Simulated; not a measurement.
# Sensitivity of the G0W0 gap of Si3N4 (Fd-3m)

Aim: change settings of a G0W0 run on Si3N4 (Fd-3m) and see what moves.

Calculated with an electronic-structure code; G0W0 on PBE, plane waves, PAW.

### 1. The structure

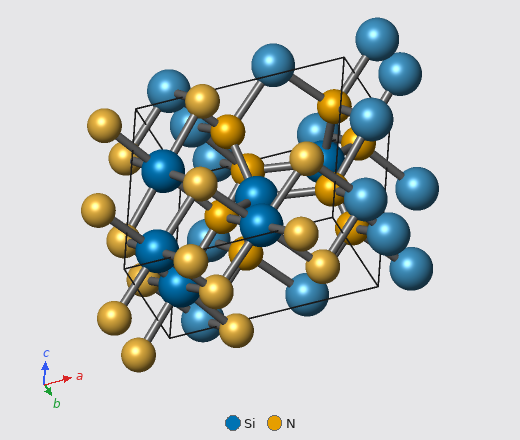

The cell as given, from a free direction (silicon blue, nitrogen orange). Some periodic images of atoms are drawn too.

Structure file:

```xyz
14
Lattice="0.0000 3.8937 3.8937 3.8937 0.0000 3.8937 3.8937 3.8937 0.0000" Properties=species:S:1:pos:R:3 pbc="T T T"
Si    2.9203    2.9203    0.9734
Si    2.9203    0.9734    2.9203
Si    0.9734    2.9203    2.9203
Si    0.9734    0.9734    0.9734
Si    5.8406    5.8406    5.8406
Si    3.8937    3.8937    3.8937
N     2.8624    2.8624    2.8624
N     6.8719    4.8092    4.8092
N     4.8092    4.8092    6.8719
N     4.8092    6.8719    4.8092
N     4.9251    4.9251    2.8624
N     4.9251    2.8624    4.9251
N     6.8719    6.8719    6.8719
N     2.8624    4.9251    4.9251
```

The cell and positions are those that the Materials Project relaxed with its own functionals (PBE, PBE+U or r2SCAN), kept fixed. This is not the form that Si3N4 usually takes at ambient conditions. The default PAW set here is soft_2. Its files were made with PBE.

### 2. The base run: 2×2×2 mesh, 252 empty bands, screening to 96 eV

Now the one-shot GW correction: screening in the RPA, then the self-energy of the levels asked for.

File input.yaml:

```yaml
crystal:
  lattice:
    - [0.0, 3.893718, 3.893718]
    - [3.893718, 0.0, 3.893718]
    - [3.893718, 3.893718, 0.0]
  atoms:
    - { symbol: Si, position: [0.125, 0.125, 0.625] }
    - { symbol: Si, position: [0.125, 0.625, 0.125] }
    - { symbol: Si, position: [0.625, 0.125, 0.125] }
    - { symbol: Si, position: [0.125, 0.125, 0.125] }
    - { symbol: Si, position: [0.75, 0.75, 0.75] }
    - { symbol: Si, position: [0.5, 0.5, 0.5] }
    - { symbol: "N", position: [0.367563, 0.367563, 0.367563] }
    - { symbol: "N", position: [0.352689, 0.882437, 0.882437] }
    - { symbol: "N", position: [0.882437, 0.882437, 0.352689] }
    - { symbol: "N", position: [0.882437, 0.352689, 0.882437] }
    - { symbol: "N", position: [0.367563, 0.367563, 0.897311] }
    - { symbol: "N", position: [0.367563, 0.897311, 0.367563] }
    - { symbol: "N", position: [0.882437, 0.882437, 0.882437] }
    - { symbol: "N", position: [0.897311, 0.367563, 0.367563] }
kpoints:
  mp_grid: { grid: [2, 2, 2] }
hamiltonian:
  xc: pbe
scf:
  occupations: { method: fixed }
gw:
  n_empty_bands: 252
  ecut_chi: 96
  qp_bands: [v4, c4]
  qp_kpoints: band_edges
  screening: { model: contour_deformation }
```

The run is started by

```bash
dft run input.yaml --threads 24 --pin off --max-ram 82944MiB --backend cuda --events-out ev --progress --plain --runs-dir out --devices 1 --max-vram 78GiB
```

Numbers of over 12 decimals in the logs are rounded to 6 here.

What it wrote:

```text
GPUs: using 1 of 1 available (devices: 1).
Engine: dft, aarch64-unknown-linux-gnu
Pseudopotentials: kind: paw
Pseudopotential: Si, paw, valence charge 4, recommended cutoff 420 eV (normal), Si.paw
Pseudopotential: N, paw, valence charge 5, recommended cutoff 420 eV (normal), N.paw
Functional definition: PBE
  parameter kappa = 0.804
  parameter beta = 0.066725
  exchange = pbe_x(kappa = kappa, mu = beta*pi^2/3)
  correlation = pbe_c(beta = beta)
device memory: the entry about to start is reckoned to put 2.5 GiB on a device that reports 172.7 GiB free (of which the cap on the GPU budget leaves the run 78.0 GiB)
GPU FFT provider: cuFFT
GPU libraries: cuBLAS 13.8.1, cuFFT 12.4.0, cuSOLVER 12.3.2
GPU matrix products: emulated (plane waves: as basis.precision tells), large ones in fixed point in workspaces of 1.00 GiB
Crystal: 14 atoms, lattice volume = 118.066 Å³
Basis set: ecut = 420 eV, 2277 PW (Γ)
Bands: 46, of which v1, the nominal top of the filled ones, is band 32 counted from 1 (31 counted from 0)
Symmetry: 48 space group operations
Space group: Fd-3m (ITA 227), of the structure as read, at distance tolerance 4.9e-5 Å
k-points: 3 of 8
Non-local potential: Si, projectors of the file, l = 0: 2, l = 1: 2, l = 2: 2
Non-local potential: N, projectors of the file, l = 0: 2, l = 1: 2, l = 2: 1
PAW form: soft (Blöchl's): semilocal exchange-correlation on the pseudo side does not see the compensation charge
PAW one-centre angular grid: Si, 110 points (default); XC on 64 Gauss nodes
PAW one-centre angular grid: N, 110 points (default); XC on 64 Gauss nodes
Initial density: superposition of atomic densities (neutral atoms: chi_scale 0, normalization atom), corrected by the library's trained network
Initial wavefunctions: pseudopotential atomic-orbital guess
GPU buffer pool allocated for 64000 grid points (all kernels)
GPU transforms: local potential and band sums: pruned to the plane-wave sphere, on 40×40×40
Functional: x = pbe(κ = 0.804, μ = 0.219515), c = pbe(β = 0.066725)
SCF iter   1: F=—  HF=-6899.116205 eV  |F-HF|=—  |Δ(HF+E_count)|=         —  Δρ=4.00e-3  dr2=4.71e-2  ethr=1.77e-3  ⟨swp⟩=5.0  Hψ=572  notcnv=0  defer=34
preconditioner: auto → Resta (q_TF=auto, 2.464 Å⁻¹)  ε∞=4.3  [insulator: Δε(μ)=3.382 eV  Ē_g=15.015 eV  n_scr=26 (ndim 8)  ℏωp=27.3 eV  f_vac=0.000  ε∞_Penn≈4.3]
SCF iter   2: F=—  HF=-6899.103931 eV  |F-HF|=—  |Δ(HF+E_count)|=   1.23e-2  Δρ=1.78e-3  dr2=8.44e-3  ethr=7.36e-5  ⟨swp⟩=2.3  Hψ=219  notcnv=0  defer=34
SCF iter   3: F=—  HF=-6899.102997 eV  |F-HF|=—  |Δ(HF+E_count)|=   9.34e-4  Δρ=4.62e-4  dr2=1.90e-4  ethr=1.32e-5  ⟨swp⟩=2.7  Hψ=196  notcnv=0  defer=34
SCF iter   4: F=—  HF=-6899.103116 eV  |F-HF|=—  |Δ(HF+E_count)|=   1.19e-4  Δρ=1.53e-4  dr2=2.47e-5  ethr=2.98e-7  ⟨swp⟩=2.0  Hψ=199  notcnv=0  defer=33
[...]
NSCF: frozen V_eff on 1 k-points
device memory: the entry about to start is reckoned to put 0.7 GiB on a device that reports 182.3 GiB free (of which the cap on the GPU budget leaves the run 78.0 GiB)
NSCF: frozen V_eff on 1 k-points
SCF converged after 6 iterations
Free energy (F): -6899.103122 eV
Harris-Foulkes:  -6899.103122 eV  (|F-HF|=3.10e-8)
Internal energy: -6899.103122 eV  (E = F + TS)
E sigma→0 (E₀):  -6899.103122 eV
Fermi energy:    10.994721 eV
--- Per-component energies (eV) ---
  E_band       = 274.600003
  E_kinetic    = 1363.596012
  E_local      = -1487.141670  (includes V_loc(G=0)·N_el)
  E_nonlocal   = 500.920469
  E_hartree    = 494.412280
  E_xc         = -831.415453
  E_vxc        = -919.192435  (∫ρ·V_xc dr)
  E_paw        = -4098.634345  (= ΣΔE_a)
  E_vpaw       = -172.411687  (= ΣTr[D̂ρ^β])
  E_aug_tail   = 0.000858  (compensation charges beyond the density's cutoff)
  E_ewald      = -2840.841273
  E_smearing   = -0.000000  (= −TS)
  E_closure    = -0.000000  (closes the sum)
  Σ components = -6899.103122   (vs F -6899.103122, Δ=0.00e0)
--- Band table (eV) ---
  k-point 0: bands = [... 28 lower, 10.8786, 10.9947, 10.9947, 10.9947, 14.3288, 14.3288, 14.3288, 15.8727, ... 10 higher]
  k-point 1: bands = [... 28 lower, 10.5592, 10.5592, 10.6988, 10.6988, 15.9120, 16.7487, 16.7487, 17.2230, ... 10 higher]
  k-point 2: bands = [... 28 lower, 9.9299, 9.9299, 10.6074, 10.6074, 17.6131, 17.6131, 17.9486, 17.9486, ... 10 higher]
--- G₀W₀: contour deformation, 6 samples at zero and on the imaginary axis and 1 off it, 8 q-points, 252 empty bands' worth ---
  eigenvalues of the whole cell's RPA ε∞ on this k-mesh (on a slab, of 1 + 4πα/V) = 6.2178, 6.2178, 6.2178; static W/v taken at q = 0 is 0.160828
  bands read: the sum over 284 bands ends inside a degenerate multiplet in 2 slots, whose members it reads at an even weight; the widest, k=0: bands 283 to 285 (counted from 1) at 2/3 each
  gw.qp_kpoints: band_edges: 3 of 3 stored k-points solved, in 1 pass; an edge of the gap read off the rows below is read off those points alone
    ik  band        ε_KS         Σx   Σc(E_QP)       V_xc       Z   E_QP_lin       E_QP  E_QP is
     0    29     10.8786   -22.3093     3.6546   -18.2014  0.7997    10.4239    10.4253  root
     0    30     10.9947   -22.6872     3.5736   -18.6910  0.8016    10.5711    10.5722  root
     0    31     10.9947   -22.6872     3.5736   -18.6910  0.8016    10.5711    10.5722  root
     0    32     10.9947   -22.6872     3.5736   -18.6910  0.8016    10.5711    10.5722  root
     0    33     14.3288    -8.3335    -4.3379   -13.3464  0.8327    15.0063    15.0038  root
     0    34     14.3288    -8.3335    -4.3379   -13.3464  0.8327    15.0063    15.0038  root
     0    35     14.3288    -8.3335    -4.3379   -13.3464  0.8327    15.0063    15.0038  root
     0    36     15.8727    -9.1522    -4.7043   -14.8314  0.8274    16.8533    16.8476  root
[...]
2    33     17.6131    -7.8905    -4.9809   -13.7642  0.8195    18.5121    18.5059  root
     2    34     17.6131    -7.8905    -4.9809   -13.7642  0.8195    18.5121    18.5059  root
     2    35     17.9486    -8.9626    -4.6851   -14.6132  0.8146    18.9216    18.9141  root
     2    36     17.9486    -8.9626    -4.6851   -14.6132  0.8146    18.9216    18.9141  root
```

The job ended after 1.5 s (1 × NVIDIA GB200 (shared by 2 runs) with 24 threads of Arm Neoverse V2, shared host; peak memory 1.2 GiB).

Reading the cycles: dr2 is the Hartree energy of the density residual (eV), the measure of convergence; HF is the Harris–Foulkes estimate of the energy, which meets the free energy F at convergence.

This step gave:

```
bands summed                                 : 284
RPA ε∞ on this mesh (eigenvalues)            : 6.218, 6.218, 6.218
plane waves in the screening matrix          : 259
q-points in the mesh                         : 8
G0W0 gap on the mesh                         : 4.432 eV
k of the valence top                         : 0, 0, 0
k of the conduction bottom                   : 0, 0, 0
starting gap on the mesh                     : 3.334 eV
Z at the valence top                         : 0.8016
Z at the conduction bottom                   : 0.8327
least direct G0W0 gap on the computed points : 4.432 eV
```

The gap on the mesh goes from 3.33 eV to 4.43 eV, a correction of +1.10 eV. Between the two edge states, bare exchange in place of the xc potential would open the gap by 9.01 eV, and correlation takes back 7.91 eV.

### 3. Variant: coarser q mesh

Changes to input.yaml since step 2:

```diff
@@ -27,4 +27,4 @@
 gw:
-  n_empty_bands: 252
-  ecut_chi: 96
+  n_empty_bands: 268
+  ecut_chi: 100
   qp_bands: [v4, c4]
@@ -32 +32,2 @@
   screening: { model: contour_deformation }
+  q_mesh: [1, 1, 1]
```

What it wrote:

```text
GPUs: using 1 of 1 available (devices: 1).
[...]
GPU FFT provider: cuFFT
GPU libraries: cuBLAS 13.8.1, cuFFT 12.4.0, cuSOLVER 12.3.2
[...]
Crystal: 14 atoms, lattice volume = 118.066 Å³
Basis set: ecut = 420 eV, 2277 PW (Γ)
Bands: 46, of which v1, the nominal top of the filled ones, is band 32 counted from 1 (31 counted from 0)
Symmetry: 48 space group operations
[...]
k-points: 3 of 8
[...]
GPU buffer pool allocated for 64000 grid points (all kernels)
[...]
SCF iter   1: F=—  HF=-6899.116205 eV  |F-HF|=—  |Δ(HF+E_count)|=         —  Δρ=4.00e-3  dr2=4.71e-2  ethr=1.77e-3  ⟨swp⟩=5.0  Hψ=572  notcnv=0  defer=34
[...]
SCF iter   6: F=-6899.103122 eV  HF=-6899.103122 eV  |F-HF|=3.10e-8  |Δ(HF+E_count)|=   5.73e-7  Δρ=8.52e-6  dr2=5.55e-8  ethr=1.56e-10  ⟨swp⟩=18.7  Hψ=859  notcnv=0
SCF 1 converged in 6 iterations: F = -6899.103122 eV  dr2 = 5.55e-8
[...]
NSCF: frozen V_eff on 3 k-points
[...]
G₀W₀ screening: q 1/1
[... further progress lines ...]
[...]
SCF converged after 6 iterations
Free energy (F): -6899.103122 eV
[...]
Internal energy: -6899.103122 eV  (E = F + TS)
E sigma→0 (E₀):  -6899.103122 eV
Fermi energy:    10.994721 eV
[...]
--- Band table (eV) ---
  k-point 0: bands = [... 28 lower, 10.8786, 10.9947, 10.9947, 10.9947, 14.3288, 14.3288, 14.3288, 15.8727, ... 10 higher]
  k-point 1: bands = [... 28 lower, 10.5592, 10.5592, 10.6988, 10.6988, 15.9120, 16.7487, 16.7487, 17.2230, ... 10 higher]
  k-point 2: bands = [... 28 lower, 9.9299, 9.9299, 10.6074, 10.6074, 17.6131, 17.6131, 17.9486, 17.9486, ... 10 higher]
[...]
0    29     10.8786   -23.6462     4.7275   -18.2014  0.7841    10.1570    10.1614  root
     0    30     10.9947   -24.0637     4.6713   -18.6910  0.7853    10.2892    10.2934  root
     0    31     10.9947   -24.0637     4.6713   -18.6910  0.7853    10.2892    10.2934  root
     0    32     10.9947   -24.0637     4.6713   -18.6910  0.7853    10.2892    10.2934  root
     0    33     14.3288    -7.2154    -5.3940   -13.3464  0.8129    15.0700    15.0658  root
     0    34     14.3288    -7.2154    -5.3940   -13.3464  0.8129    15.0700    15.0658  root
     0    35     14.3288    -7.2154    -5.3940   -13.3464  0.8129    15.0700    15.0658  root
     0    36     15.8727    -8.1780    -5.6506   -14.8314  0.8081    16.8838    16.8754  root
[...]
2    33     17.6131    -7.2892    -5.6354   -13.7642  0.8083    18.4587    18.4528  root
     2    34     17.6131    -7.2892    -5.6354   -13.7642  0.8083    18.4587    18.4528  root
     2    35     17.9486    -8.2880    -5.4209   -14.6132  0.8059    18.8596    18.8529  root
     2    36     17.9486    -8.2880    -5.4209   -14.6132  0.8059    18.8596    18.8529  root
```

Elapsed: 2 s, on 1 × NVIDIA GB200 (shared by 2 runs) with 24 threads; peak memory 1.2 GiB; 4.7 s of CPU time.

Against the base:

```csv
setting,base,variant
empty bands,252,268
screening cutoff (eV),96,100
q mesh,-,"[1, 1, 1]"
```

```csv
quantity,variant,base
starting gap on the mesh,3.334,3.334
G0W0 gap on the mesh,4.772,4.432
least direct G0W0 gap on the computed points,4.772,4.432
Z at the valence top,0.785,0.802
Z at the conduction bottom,0.813,0.833
```

### 4. Variant: accuracy level

Changes to input.yaml since step 3:

```diff
@@ -32,2 +32,2 @@
   screening: { model: contour_deformation }
-  q_mesh: [1, 1, 1]
+accuracy: high
```

What it wrote:

```text
GPUs: using 1 of 1 available (devices: 1).
[...]
GPU FFT provider: cuFFT
GPU libraries: cuBLAS 13.8.1, cuFFT 12.4.0, cuSOLVER 12.3.2
[...]
Crystal: 14 atoms, lattice volume = 118.066 Å³
Basis set: ecut = 420 eV, 2277 PW (Γ)
Bands: 46, of which v1, the nominal top of the filled ones, is band 32 counted from 1 (31 counted from 0)
Symmetry: 48 space group operations
[...]
k-points: 3 of 8
[...]
GPU buffer pool allocated for 91125 grid points (all kernels)
[...]
SCF iter   1: F=—  HF=-6899.116081 eV  |F-HF|=—  |Δ(HF+E_count)|=         —  Δρ=4.00e-3  dr2=4.71e-2  ethr=1.77e-3  ⟨swp⟩=5.0  Hψ=572  notcnv=0  defer=34
[...]
SCF iter   6: F=-6899.103001 eV  HF=-6899.103001 eV  |F-HF|=3.11e-8  |Δ(HF+E_count)|=   5.73e-7  Δρ=8.52e-6  dr2=5.55e-8  ethr=1.56e-10  ⟨swp⟩=18.7  Hψ=859  notcnv=0
SCF 1 converged in 6 iterations: F = -6899.103001 eV  dr2 = 5.55e-8
[...]
G₀W₀ screening: q 1/3
[... further progress lines ...]
[...]
SCF converged after 6 iterations
Free energy (F): -6899.103001 eV
[...]
Internal energy: -6899.103001 eV  (E = F + TS)
E sigma→0 (E₀):  -6899.103001 eV
Fermi energy:    10.994705 eV
[...]
--- Band table (eV) ---
  k-point 0: bands = [... 28 lower, 10.8786, 10.9947, 10.9947, 10.9947, 14.3288, 14.3288, 14.3288, 15.8727, ... 10 higher]
  k-point 1: bands = [... 28 lower, 10.5592, 10.5592, 10.6987, 10.6987, 15.9120, 16.7487, 16.7487, 17.2230, ... 10 higher]
  k-point 2: bands = [... 28 lower, 9.9299, 9.9299, 10.6074, 10.6074, 17.6131, 17.6131, 17.9486, 17.9486, ... 10 higher]
[...]
0    29     10.8786   -22.3093     3.6190   -18.2014  0.7993    10.3881    10.3897  root
     0    30     10.9947   -22.6872     3.5361   -18.6910  0.8012    10.5333    10.5347  root
     0    31     10.9947   -22.6872     3.5361   -18.6910  0.8012    10.5333    10.5347  root
     0    32     10.9947   -22.6872     3.5361   -18.6910  0.8012    10.5333    10.5347  root
     0    33     14.3288    -8.3335    -4.3553   -13.3464  0.8325    14.9888    14.9865  root
     0    34     14.3288    -8.3335    -4.3553   -13.3464  0.8325    14.9888    14.9865  root
     0    35     14.3288    -8.3335    -4.3553   -13.3464  0.8325    14.9888    14.9865  root
     0    36     15.8727    -9.1522    -4.7247   -14.8314  0.8271    16.8327    16.8272  root
[...]
2    33     17.6131    -7.8905    -5.0016   -13.7642  0.8193    18.4912    18.4853  root
     2    34     17.6131    -7.8905    -5.0016   -13.7642  0.8193    18.4912    18.4853  root
     2    35     17.9486    -8.9626    -4.7111   -14.6133  0.8142    18.8951    18.8881  root
     2    36     17.9486    -8.9626    -4.7111   -14.6133  0.8142    18.8951    18.8881  root
```

The job ended after 1.5 s (1 × NVIDIA GB200 (shared by 2 runs) with 24 threads; peak memory 1.2 GiB).

The G0W0 gap on the mesh is 4.452 eV.

Against the base:

```csv
setting,base,variant
empty bands,252,268
screening cutoff (eV),96,100
accuracy,-,high
```

```csv
quantity,variant,base
starting gap on the mesh,3.334,3.334
G0W0 gap on the mesh,4.452,4.432
least direct G0W0 gap on the computed points,4.452,4.432
Z at the valence top,0.801,0.802
Z at the conduction bottom,0.833,0.833
```

### 5. Results

```yaml
base: 4.43 eV, 1.5 s
coarser_q_mesh: 4.77 eV, 2 s
accuracy_level: 4.45 eV, 1.5 s
```

What this shows: Coarser q mesh: the gap moves by +0.34 eV; such settings are too crude to quote. The variant differs from the base in empty bands, screening cutoff and q mesh together, so the change can't be laid to one of them. Accuracy level: the gap moves by +0.02 eV. The variant differs from the base in empty bands, screening cutoff and accuracy together, so the change can't be laid to one of them. All runs here use a coarse mesh and modest cutoffs; they test settings and are not final values. The 2×2×2 mesh is coarse for this cell (its supercell is 11 Å along the shortest edge). The RPA ε∞ on it, from the PBE start, is 6.22; such meshes misread the long-range screening, most where the gap is narrow.

[Paths, hosts, dates, memory and timing lines, banners, echoed tables and standing remarks are left out of the program output.]

[Logs are printed without paths, hosts, clocks, repeated set-up lines and the standing remarks that a program may print on its own settings, such as how far it seeks lower states.]

[Runs of the session that timed out or met a known fault of the program may be left out.]

[Cells called generated may have been cut or substituted from an entry of the Crystallography Open Database or the Materials Project.]

[Hosts, paths, dates, database ids (printed as entryN), source tags and the programs' standing remarks are cut or masked in the printed files.]
